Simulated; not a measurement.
# CaO (Lime, Fm-3m): free strain along [111] against strain, fitted and tested on a withheld row

System: CaO (Lime, Fm-3m), 1 O and 1 Ca in the cell. From the study “CaO (Lime, Fm-3m): modes against biaxial strain in the (111) plane”.

Method: DFT PBE, scalar-relativistic, plane waves, PAW; PAW set soft_1. Settings shared by all rows: cutoff 420 eV, 8×8×8 k-mesh. Only the zone centre was solved, so an instability at another wavevector cannot show here.

Stress is positive in compression; energies are extrapolated to zero smearing, and E0 is that at rest; the axis is the normal of the plane; the edges not held and the atoms are relaxed in each cell.

Computed values, one withheld:

```csv
strain (%),free strain along [111] (%)
-4,2.138
-3,1.599
-2,1.062
-1,0.529
0,0.000
1,?
2,-1.066
3,-1.602
4,-2.145
```

Choose a law, fit it, and give the withheld free strain along [111] (strain = 1 %).

**Law.** A free edge answers a strain in proportion at first, so a cubic holds the ratio and its change. In symbols, y = c0 + c1 x + c2 x² + c3 x³, both in %, with free strain along [111] in %.

**Fit.** Least squares on 8 rows gives c0 = -9.7591e-4, c1 = -0.53083, c2 = -1.4078e-4 and c3 = -2.8613e-4.

| strain (%) | computed | fit | computed − fit |
| --- | --- | --- | --- |
| -4 | 2.138 | 2.1384 | -0.0004 |
| -3 | 1.599 | 1.5980 | 0.0010 |
| -2 | 1.062 | 1.0624 | -0.0004 |
| -1 | 0.529 | 0.5300 | -0.0010 |
| 0 | 0.000 | -0.0010 | 0.0010 |
| 2 | -1.066 | -1.0655 | -0.0005 |
| 3 | -1.602 | -1.6025 | 0.0005 |
| 4 | -2.145 | -2.1449 | -0.0001 |

At zero strain the ratio is −c1 = 0.531, the biaxial relaxation ratio of this plane.

**Prediction.** At strain = 1 % the law predicts -0.5322 %. The computed value is -0.534 %, 0.0018 below the prediction (0.3 % of it). The row lies between fitted rows, so this is an interpolation. The miss is 2.6 times the rms residual of the fit, 0.0007.

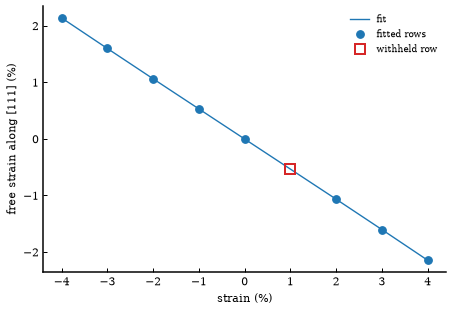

The rows, the fitted law and the withheld row.

Wall times in the study that this comes from, which may hold more runs than are used here (PBE, CaO, 2 atoms, k-mesh 8×8×8, cutoff 420 eV), all on 4 threads of Arm Neoverse V1, shared host:

| run | runs | wall time |
| --- | --- | --- |
| cell relaxation | 10 | 0.92 to 2.9 s each |
| DFPT phonons | 9 | 6.7 to 9.8 s each |

[Logs are printed without paths, hosts, clocks, repeated set-up lines and the standing remarks that a program may print on its own settings, such as how far it seeks lower states.]

[Hosts, paths, dates, database ids (printed as entryN), source tags and the programs' standing remarks are cut or masked in the printed files.]
